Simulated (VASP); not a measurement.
# Co₂C: crystal structure

Co₂C in the orthorhombic space group Pnnm, with a = 4.294 Å, b = 4.316 Å and c = 2.844 Å. The picture shows the structure after relaxing cell and atoms with PBEsol in VASP.

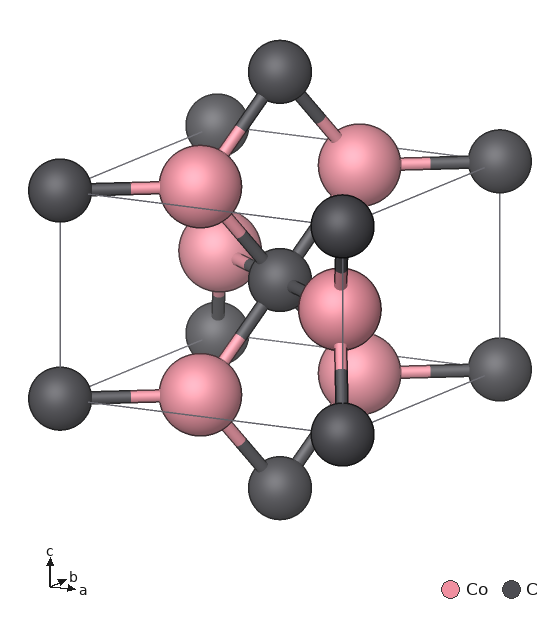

The frame is the conventional cell. Atoms beyond the cell are drawn where they complete the neighbours of those inside.

## Exercises

1. How many C atoms surround each Co, and how far away?
2. And seen from C: to which atoms is it bound?
3. Which formula do these two numbers give?

## Answers

1. Three C, 1.88 Å away.
2. To six Co.
3. Each Co has 3 bonds to C and each C has 6 to Co, so there are 3/6 C for each Co: Co₂C.

Run time: 7.4 min on 8 MPI ranks of Intel Xeon 6975P-C (Granite Rapids), shared host (VASP, cell relaxation, PBEsol, spin-polarised, Co2C, 6 atoms, k-mesh 8×8×14, cutoff 520 eV).
